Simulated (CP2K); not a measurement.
# PBE/DZVP-MOLOPT-SR-GTH (core potential) run of C2H5N (N-methylmethanimine)

Aim: the energy change on altering one bond length of C2H5N (N-methylmethanimine) at PBE/DZVP-MOLOPT-SR-GTH (core potential), from 2 runs. 

Program for the calculation: CP2K 2026.2.

**Measured values to compare with.**

From NIST CCCBDB, for the gas: dipole moment 1.53 D.

The results are compared with them further down.

## 1. The system as given

C2H5N: 8 atoms, total charge 0, spin state singlet. SMILES: `C=NC`. The coordinates come from a PBE0-D4/def2-TZVP relaxation.

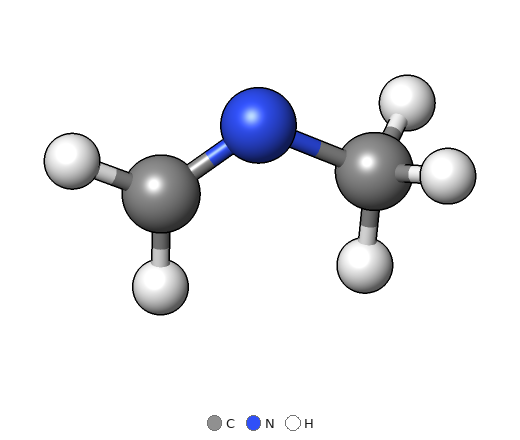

The structure, seen from a chosen angle (carbon grey, nitrogen blue, hydrogen white).

## 2. A single-point energy at PBE/DZVP-MOLOPT-SR-GTH (core potential)

Input file run.inp:

```
&GLOBAL
 PROJECT run
 RUN_TYPE ENERGY
 PRINT_LEVEL MEDIUM
&END

&FORCE_EVAL
 METHOD Quickstep
 &DFT
  BASIS_SET_FILE_NAME BASIS_MOLOPT
  POTENTIAL_FILE_NAME GTH_POTENTIALS
  # Quickstep
  &QS
   METHOD GPW
   EPS_DEFAULT 1.0E-10
  &END
  &MGRID
   CUTOFF 400
   REL_CUTOFF 50
   NGRIDS 4
  &END
  &POISSON
   PERIODIC NONE
   POISSON_SOLVER WAVELET
  &END
  # SCF settings
  &SCF
   SCF_GUESS ATOMIC
   EPS_SCF 1.0E-06
   MAX_SCF 50
   &OT
    MINIMIZER DIIS
    PRECONDITIONER FULL_ALL
   &END
   &OUTER_SCF
    EPS_SCF 1.0E-06
    MAX_SCF 8
   &END
  &END
  # functional
  &XC
   &XC_FUNCTIONAL PBE
   &END
  &END
  # extra output
  &PRINT
   &MOMENTS
    PERIODIC F
    REFERENCE COM
    MAX_MOMENT 1
   &END
   &MO_CUBES
    NLUMO 3
    NHOMO -1
    WRITE_CUBE F
   &END
   &HIRSHFELD OFF
   &END
  &END
 &END
 &SUBSYS
  # vacuum box
  &CELL
   ABC 13 13 13
   PERIODIC NONE
  &END
  &COORD
   SCALED T
   C    0.45382692   0.56144231   0.45436923
   N    0.54277308   0.52796538   0.47213077
   C    0.55644231   0.46047308   0.55878462
   H    0.38652692   0.54171923   0.50170769
   H    0.44134231   0.61261154   0.38916923
   H    0.48516538   0.44545769   0.60183077
   H    0.58817308   0.38738846   0.53185385
   H    0.61347308   0.49381154   0.61083077
  &END
  &KIND C
   BASIS_SET DZVP-MOLOPT-SR-GTH-q4
   POTENTIAL GTH-PBE-q4
  &END
  &KIND N
   BASIS_SET DZVP-MOLOPT-SR-GTH-q5
   POTENTIAL GTH-PBE-q5
  &END
  &KIND H
   BASIS_SET DZVP-MOLOPT-SR-GTH-q1
   POTENTIAL GTH-PBE-q1
  &END
 &END
&END
```

On the command line:

```sh
$ OMP_NUM_THREADS=1 cp2k.psmp -i run.inp -o run.out
```

Log:

```text
CP2K| version string:                                       CP2K version 2026.2
[...]
 GLOBAL| Method name                                                        CP2K
[...]
 GLOBAL| Run type                                                         ENERGY
[...]
 DFT| Spin restricted Kohn-Sham (RKS) calculation                            RKS
 DFT| Multiplicity                                                             1
[...]
 DFT| Charge                                                                   0
[...]
 FUNCTIONAL| PBE:
 QS| Method:                                                                 GPW
[...]
 QS| Density cutoff [a.u.]:                                                200.0
[...]
 QS| Relative density cutoff [a.u.]:                                        25.0
[...]
                             - Atoms:                                          8
[...]
                             - Spherical basis functions:                     64
[...]
 Number of electrons:                                                         18
[...]
     1 OT DIIS     0.15E+00    3.9     0.21033808       -22.2471377018 -2.22E+01
[...]
    29 OT DIIS     0.15E+00    3.3     0.00000086       -24.2598877730 -3.71E-11
  *** SCF run converged in    29 steps ***
[...]
  Overlap energy of the core charge distribution:               0.00000200911919
  Self energy of the core charge distribution:                -58.57300448762278
  Core Hamiltonian energy:                                     18.19493350686847
  Hartree energy:                                              23.91297933681930
  Exchange-correlation energy:                                 -7.79479813820154
  Total energy:                                               -24.25988777301736
[...]
                     Mulliken Population Analysis
 #  Atom  Element  Kind  Atomic population                           Net charge
       1     C        1          4.005635                             -0.005635
       2     N        2          5.123104                             -0.123104
       3     C        1          4.240494                             -0.240494
       4     H        3          0.942860                              0.057140
       5     H        3          0.937698                              0.062302
       6     H        3          0.926895                              0.073105
       7     H        3          0.911598                              0.088402
       8     H        3          0.911716                              0.088284
 # Total charge                             18.000000                 -0.000000
[...]
  Dipole moment [Debye]
    X= -0.1184607E+01 Y= -0.3663889E+00 Z=  0.8543296E+00  Total=      1.5057932
[...]
 HOMO - LUMO gap [eV] :    4.513712
 ENERGY| Total FORCE_EVAL ( QS ) energy [hartree]            -24.259887773017361
[...]
```

Run time: 1.7 min. Hardware: 1 thread of Arm Neoverse V1, shared host; peak memory 1.4 GiB.

## 3. The distorted shape at the same level

Input file calc.inp:

```
&global
   project_name calc
   run_type ENERGY
   print_level MEDIUM
&end global

&force_eval
   method Quickstep
   &dft
      basis_set_file_name BASIS_MOLOPT
      potential_file_name GTH_POTENTIALS
      &qs
         method GPW
         eps_default 1.0E-10
      &end qs
      &mgrid
         cutoff 400
         rel_cutoff 50
         ngrids 4
      &end mgrid
      &poisson
         periodic NONE
         poisson_solver WAVELET
      &end poisson
      &scf
         scf_guess ATOMIC
         eps_scf 1.0E-06
         max_scf 80
         added_mos 5
         &diagonalization
            algorithm STANDARD
         &end diagonalization
         &mixing
            method DIRECT_P_MIXING
            alpha 0.4
         &end mixing
      &end scf
      &xc
         &xc_functional PBE
         &end xc_functional
      &end xc
      &print
         &moments
            periodic F
            reference COM
            max_moment 1
         &end moments
         &mo ON
            energies T
            occupation_numbers T
            ndigits 6
            &each
               qs_scf 0
            &end each
            add_last NUMERIC
         &end mo
         &hirshfeld OFF
         &end hirshfeld
      &end print
   &end dft
   &subsys
      &cell
         abc 13.1 13.1 13.1
         periodic NONE
      &end cell
      &coord
         C     -0.579027     0.787071    -0.881637
         N      0.577273     0.351871    -0.650737
         C      0.754973    -0.525529     0.475763
         H     -1.585200     0.492200    -0.173900
         H     -0.741327     1.452271    -1.729237
         H     -0.171627    -0.720729     1.035363
         H      1.167473    -1.475629     0.125663
         H      1.496373    -0.092129     1.152363
      &end coord
      &topology
         &center_coordinates
         &end center_coordinates
      &end topology
      &kind C
         basis_set DZVP-MOLOPT-SR-GTH-q4
         potential GTH-PBE-q4
      &end kind
      &kind N
         basis_set DZVP-MOLOPT-SR-GTH-q5
         potential GTH-PBE-q5
      &end kind
      &kind H
         basis_set DZVP-MOLOPT-SR-GTH-q1
         potential GTH-PBE-q1
      &end kind
   &end subsys
&end force_eval
```

On the command line:

```sh
$ OMP_NUM_THREADS=1 cp2k.psmp -i calc.inp -o calc.out
```

Log (excerpt; [...] marks lines left out):

```text
CP2K| version string:                                       CP2K version 2026.2
[...]
 GLOBAL| Method name                                                        CP2K
[...]
 GLOBAL| Run type                                                         ENERGY
[...]
 DFT| Spin restricted Kohn-Sham (RKS) calculation                            RKS
 DFT| Multiplicity                                                             1
[...]
 DFT| Charge                                                                   0
[...]
 FUNCTIONAL| PBE:
 QS| Method:                                                                 GPW
[...]
 QS| Density cutoff [a.u.]:                                                200.0
[...]
 QS| Relative density cutoff [a.u.]:                                        25.0
[...]
                             - Atoms:                                          8
[...]
                             - Spherical basis functions:                     64
[...]
 Number of electrons:                                                         18
[...]
     1 P_Mix/Diag. 0.40E+00    3.9     0.89919765       -23.4347840888 -2.34E+01
[...]
    14 DIIS/Diag.  0.46E-06    3.5     0.00000038       -24.2487480507 -9.56E-13
  *** SCF run converged in    14 steps ***
[...]
  Overlap energy of the core charge distribution:               0.00000177206651
  Self energy of the core charge distribution:                -58.57300448762278
  Core Hamiltonian energy:                                     18.05859605834386
  Hartree energy:                                              24.01381060546829
  Exchange-correlation energy:                                 -7.74815199897323
  Total energy:                                               -24.24874805071736
[...]
                     Mulliken Population Analysis
 #  Atom  Element  Kind  Atomic population                           Net charge
       1     C        1          4.042043                             -0.042043
       2     N        2          5.143535                             -0.143535
       3     C        1          4.237768                             -0.237768
       4     H        3          0.888595                              0.111405
[...]
  Dipole moment [Debye]
    X= -0.1071119E+01 Y= -0.3653278E+00 Z=  0.8178059E+00  Total=      1.3962692
 ENERGY| Total FORCE_EVAL ( QS ) energy [hartree]            -24.248748050717357
[...]
```

Run time: 50 s. Hardware: 1 thread of Arm Neoverse V1, shared host; peak memory 1.4 GiB.

## 4. Outcome

At PBE/DZVP-MOLOPT-SR-GTH (core potential):

```
                                                         quantity         value
                                        first shape: total energy  -24.25989 Eh
                                       first shape: dipole moment        1.51 D
                                         first shape: HOMO energy      -5.72 eV
                                         first shape: LUMO energy      -1.21 eV
                                       first shape: HOMO–LUMO gap       4.51 eV
                                    distorted shape: total energy  -24.24875 Eh
                                   distorted shape: dipole moment        1.40 D
                                     distorted shape: HOMO energy      -5.79 eV
                                     distorted shape: LUMO energy      -1.18 eV
                                   distorted shape: HOMO–LUMO gap       4.61 eV
energy change with the C1–H4 bond stretched from 1.100 to 1.265 Å      0.303 eV
```

With the C1–H4 bond stretched from 1.100 to 1.265 Å the energy rises by 0.30 eV (7.0 kcal/mol). The first shape isn't relaxed at this level, so the change isn't measured from a minimum. The measured dipole moment is 1.53 D (NIST CCCBDB); the computed value is 0.02 D (1.6 %) too low.
